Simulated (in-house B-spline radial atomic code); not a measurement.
# Tm⁵⁷⁺: ionisation energy by several methods

Wanted: one ionisation energy, Tm⁵⁷⁺ to configuration [Ne] 3s1, up the ladder of functionals.

The numbers are computed with in-house B-spline radial atomic code version 1 (Dirac-Coulomb, several functionals; spherical all-electron atom at the radial basis limit), except any that are marked as measured or tabulated.

### Step 1. Starting point

- element: thulium (Z = 69)
- charge: +57
- electrons: 12
- configuration: [Ne] 3s2
- nucleus: Fermi, rms radius 5.226 fm

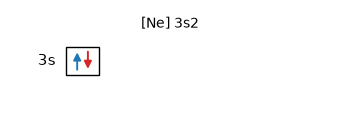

Occupation of the outer shells (arrows by Hund's rule).

### Step 2. AM05

Settings of the run:

```ini
Z = 69
electrons = 12.0
configuration = [Ne] 3s2
hamiltonian = dirac
method = am05
spin_polarised = False
nucleus = fermi
rms_radius = 5.2256
mass_number = 169
atomic_mass = 168.934218956
speed_of_light = 137.035999084
```

Launch:

```console
$ python run_scf.py task.json out
```

The settings of every run stand in task.json; they run in order.

From the run's result record (rounded, not every field):

```text
{
  "status": "converged",
  "scf [iteration, energy, orbital gradient]": [
    [1, -9889.18252608, 9.92],
    [2, -9920.16628936, 0.565],
    [3, -9920.26641962, 0.264],
    [4, -9920.28840328, 0.123],
    [5, -9920.29454592, 0.00791],
    [6, -9920.29457155, 1.54e-06],
    [7, -9920.29457155, 5.12e-08]
  ],
  "energy [hartree]": {"total": -9920.29457155, "kinetic": 11259.9037837, "nuclear": -21927.063686, "coulomb": 873.224248016, "xc": -126.358917267},
  "breit [hartree]": {"gaunt": 11.69199, "retardation": -1.03183, "frequency_dependence": -0.1849048},
  "qed [hartree]": {"self_energy": 10.64378, "uehling": -1.869164, "wichmann_kroll": 0.06656763},
  "recoil [hartree]": 0.02456035,
  "total_with_corrections [hartree]": -9900.95357033,
  "orbitals [hartree, bohr; first row names the columns]": [
    ["name", "occ", "eps", "<r>", "<r^2>", "<1/r>", "r_max", "density_at_nucleus", "small_component", "breit_shift", "self_energy", "hyperfine_A/g_I (MHz)"],
    ["1s1/2", 2.0, -2342.6636, 0.020011, 0.00054836, 79.052, 0.012616, 372170.0, 0.066827, 6.7593, 4.3362, 123870000.0],
    ["2s1/2", 2.0, -525.93944, 0.083073, 0.0081933, 19.353, 0.071566, 52450.0, 0.015396, 0.76998, 0.6318, 16569000.0],
    ["2p1/2", 2.0, -511.3285, 0.068937, 0.005871, 19.279, 0.053545, 2718.6, 0.015374, 1.2668, 0.03208, 5265600.0],
    ["2p3/2", 4.0, -474.13347, 0.076003, 0.007001, 16.667, 0.059724, "-", 0.014157, 0.83517, 0.072924, 633910.0],
    ["3s1/2", 2.0, -215.53626, 0.1998, 0.045607, 7.8823, 0.19099, 14203.0, 0.0061068, 0.19374, 0.17598, 4448800.0]
  ],
  "sum_r [bohr^k]": {"-1": 317.8023, "1": 1.047657, "2": 0.1484434},
  "density_at_nucleus [bohr^-3]": 883080.4,
  "ionisation_energy [hartree]": 217.562851,
  "ionisation_energy_with_corrections [hartree]": 217.243255
}
```

It took 0.35 s on 1 thread, shared host.

The run also solves the next ion with the same method; the record keeps the difference, ionisation_energy.

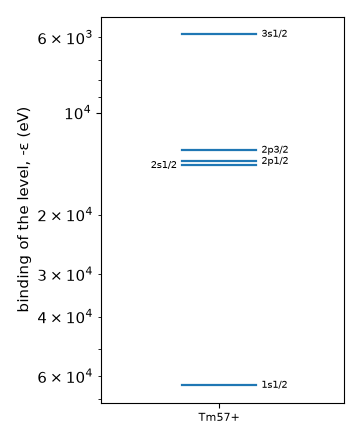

Orbital energies of this run on a logarithmic scale.

### Step 3. OLYP

Changes to the settings of step 2:

```diff
@@ -4,3 +4,3 @@
 hamiltonian = dirac
-method = am05
+method = optx,lyp
 spin_polarised = False
```

Main fields:

```text
{
  "status": "converged",
  "scf [iteration, energy, orbital gradient]": [
    [1, -9897.21169359, 9.88],
    [2, -9928.58944184, 0.539],
    [3, -9928.68402749, 0.253],
    [4, -9928.7048816, 0.118],
    [5, -9928.71074246, 0.00733],
    [6, -9928.71076539, 7.42e-06],
    [7, -9928.71076539, 1.44e-07]
  ],
  "energy [hartree]": {"total": -9928.71076539, "kinetic": 11271.1285615, "nuclear": -21938.6823832, "coulomb": 873.69223318, "xc": -134.849176847},
  "breit [hartree]": {"gaunt": 11.7064, "retardation": -1.032811, "frequency_dependence": -0.185224},
  "qed [hartree]": {"self_energy": 10.65817, "uehling": -1.871936, "wichmann_kroll": 0.06665348},
  "recoil [hartree]": 0.02458175,
  "total_with_corrections [hartree]": -9909.34493594,
  "orbitals [hartree, bohr; first row names the columns]": [
    ["name", "occ", "eps", "<r>"],
    ["1s1/2", 2.0, -2344.4709, 0.020001],
    ["2s1/2", 2.0, -526.57334, 0.082993],
    ["2p1/2", 2.0, -511.87528, 0.068895],
    ["2p3/2", 4.0, -474.63355, 0.075949],
    ["3s1/2", 2.0, -215.6327, 0.19981]
  ],
  "sum_r [bohr^k]": {"-1": 317.9708, "1": 1.0472, "2": 0.1483616},
  "ionisation_energy [hartree]": 217.59986,
  "ionisation_energy_with_corrections [hartree]": 217.280078
}
```

Wall time 0.34 s (1 thread, shared host).

### Step 4. LDA (PW92)

Changes to the settings of step 3:

```diff
@@ -4,3 +4,3 @@
 hamiltonian = dirac
-method = optx,lyp
+method = lda,pw
 spin_polarised = False
```

Main fields:

```text
{
  "status": "converged",
  "scf [iteration, energy, orbital gradient]": [
    [1, -9888.04218945, 9.95],
    [2, -9919.0205853, 0.578],
    [3, -9919.12380312, 0.271],
    [4, -9919.14641949, 0.127],
    [5, -9919.15272153, 0.00822],
    [6, -9919.15274863, 1.01e-06],
    [7, -9919.15274863, 4.31e-08]
  ],
  "energy [hartree]": {"total": -9919.15274863, "kinetic": 11258.2227705, "nuclear": -21925.3540476, "coulomb": 873.187314996, "xc": -125.208786498},
  "breit [hartree]": {"gaunt": 11.69073, "retardation": -1.031996, "frequency_dependence": -0.1849039},
  "qed [hartree]": {"self_energy": 10.63985, "uehling": -1.868379, "wichmann_kroll": 0.06654518},
  "recoil [hartree]": 0.02455557,
  "total_with_corrections [hartree]": -9899.81634333,
  "orbitals [hartree, bohr; first row names the columns]": [
    ["name", "occ", "eps", "<r>"],
    ["1s1/2", 2.0, -2342.5374, 0.020014],
    ["2s1/2", 2.0, -525.88721, 0.083094],
    ["2p1/2", 2.0, -511.34774, 0.068939],
    ["2p3/2", 4.0, -474.14593, 0.07601],
    ["3s1/2", 2.0, -215.57279, 0.19978]
  ],
  "sum_r [bohr^k]": {"-1": 317.7775, "1": 1.047688, "2": 0.1484477},
  "ionisation_energy [hartree]": 217.625473,
  "ionisation_energy_with_corrections [hartree]": 217.305794
}
```

It took 0.71 s on 1 thread, shared host.

### Step 5. Results

| method | rung | total energy (hartree) | ΔSCF (eV) | with Breit, QED, recoil (eV) | −ε highest (eV) | corrected ΔSCF less tabulated (eV) |
| --- | --- | --- | --- | --- | --- | --- |
| LDA (PW92) | LDA | -9919.1527 | 5921.89 | 5913.19 | 5866.03 (3s1/2) | +12.19 |
| AM05 | GGA | -9920.2946 | 5920.19 | 5911.49 | 5865.04 (3s1/2) | +10.49 |
| OLYP | GGA | -9928.7108 | 5921.19 | 5912.49 | 5867.66 (3s1/2) | +11.49 |

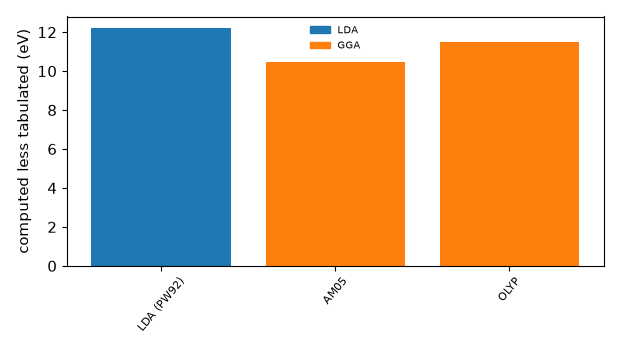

Error of each method against the tabulated value; one colour a rung.

Against the tabulated ionisation energy, 5901 ± 6 eV (tabulated theoretical; NIST Atomic Spectra Database), the best here is AM05 (+10.49 eV) and the worst LDA (PW92) (+12.19 eV, or 0.21 %). All methods miss on the same side by much the same amount, which points to something that they share. Open shells are averaged (over orientations, and over spins where the run is restricted), while tables refer to the lowest levels.

Members of this set that are not shown: 1 used exact exchange with fractional occupations of an open shell, which is unsound here.

Cost against accuracy (CPU time on one thread of a shared host; * marks runs that also wrote radial tables):

| method | CPU time | miss (eV) |
| --- | --- | --- |
| OLYP | 0.34 s | +11.49 |
| AM05 | 0.35 s | +10.49 |
| LDA (PW92) | 0.71 s | +12.19 |
